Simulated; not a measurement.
# Charge states of V_O(1) in SiO₂

An O vacancy (V_O(1)) in SiO₂ (P3₁21), in a supercell of 108 atoms. The energies are r²SCAN results of an electronic-structure code. The number in brackets tells inequivalent sites apart, in the order of the run's input. Formation energies are given with chemical potentials of the pure elements. For O this is the O-rich limit, where the defect costs the most; under Si-rich conditions every energy is 4.53 eV lower. The solid line is the lowest formation energy, dotted lines continue each charge state, and the slope is the charge.

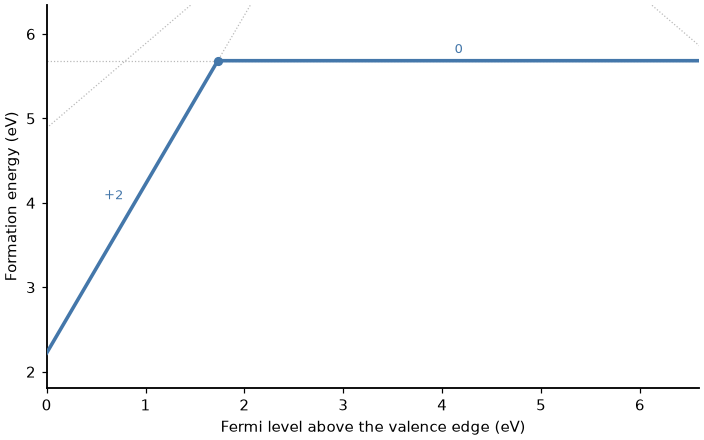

From the valence edge to the conduction edge the lowest charge state goes +2 → 0. The transition level is ε(+2/0) = 1.73 eV, counted from the valence edge. +1 is never the lowest state: the defect goes from +2 straight to 0, which is called negative-U behaviour. ε(0/−1) lies less than 0.2 eV outside the gap, too little to rule it out inside.

Charge states from +2 to −1 were run. Charged states carry corrections for the periodic images and the potential's zero, of up to 0.90 eV. The gap is 6.60 eV in r²SCAN, as a rule still less than the measured one.

Unless a measurement is named, the values are calculated.

Measured cost of this study's runs, whether or not they are used above, all on 8 threads of Arm Neoverse V2, shared host:

| run | level | formula | atoms | charge | k-mesh | cutoff | runs | wall time |
| --- | --- | --- | --- | --- | --- | --- | --- | --- |
| relaxation of atoms | r2SCAN, spin-polarised | Si36O71 | 107 | -1 | 1×1×1 | 500 eV | 1 | 16 min |
| relaxation of atoms | r2SCAN | Si36O71 | 107 | 0 | 1×1×1 | 500 eV | 1 | 2.6 min |
| relaxation of atoms | r2SCAN, spin-polarised | Si36O71 | 107 | +1 | 1×1×1 | 500 eV | 1 | 6.9 min |
| relaxation of atoms | r2SCAN | Si36O71 | 107 | +2 | 1×1×1 | 500 eV | 1 | 5.2 min |
| relaxation of atoms | r2SCAN, spin-polarised | Si36O71 | 107 | +2 | 1×1×1 | 500 eV | 1 | 9.5 min |
| relaxation of atoms | r2SCAN | SiO2 | 9 | 0 | 2×3×2 | 500 eV | 1 | 3.5 s |
| SCF and fields at the nuclei, from a saved state | r2SCAN, spin-polarised | Si36O71 | 107 | -1 | 1×1×1 | 500 eV | 1 | 53 s |
| SCF, from a saved state | r2SCAN | Si36O71 | 107 | 0 | 1×1×1 | 500 eV | 5 | 26 to 41 s each |
| SCF and fields at the nuclei, from a saved state | r2SCAN, spin-polarised | Si36O71 | 107 | +1 | 1×1×1 | 500 eV | 1 | 53 s |
| SCF, from a saved state | r2SCAN | Si36O71 | 107 | +2 | 1×1×1 | 500 eV | 1 | 26 s |
| SCF and fields at the nuclei, from a saved state | r2SCAN, spin-polarised | Si36O71 | 107 | +2 | 1×1×1 | 500 eV | 1 | 1.9 min |
| SCF and bands | r2SCAN | SiO2 | 9 | 0 | 2×3×2 | 500 eV | 1 | 37 s |
| place-levels (post-processing) | r2SCAN | Si36O71 | 107 | 0 | – | – | 1 | 0.61 s |

Each time is that of one step. Some steps read the files of earlier runs, which need not all be listed here.
